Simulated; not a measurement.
# Which axis? Three views of CsNa₂

CsNa₂ in the hexagonal space group P6₃/mmc, a = 7.678 Å and c = 12.700 Å. The picture shows the structure after relaxing cell and atoms with PBEsol.

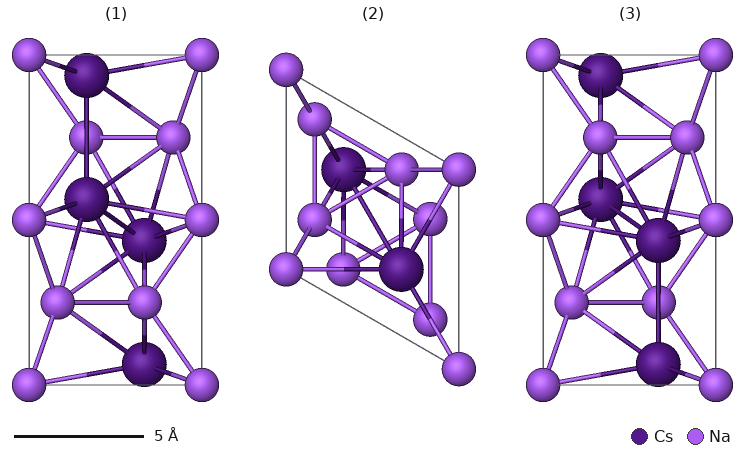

## Exercises

1. Which panel looks down c?

## Answers

1. Panel (2). Down c the outline of a hexagonal cell is a rhombus with angles of 60° and 120°, 7.68 Å on a side. The other two show rectangles of 6.65 by 12.70 Å, since a and b make an angle of 120° and so one of them is seen foreshortened.

Atoms that lie behind one another merge in such a view: the 22 balls drawn show at 14 places down a, 14 places down b and 12 places down c.

The structure is taken as given: this run doesn't tell whether it is the form that the compound takes at room conditions.

Measured cost: 18 s on 4 threads of AMD EPYC 9R45 (Zen 5), shared host (cell relaxation, PBEsol, CsNa2, 12 atoms, k-mesh 6×6×3, cutoff 420 eV).
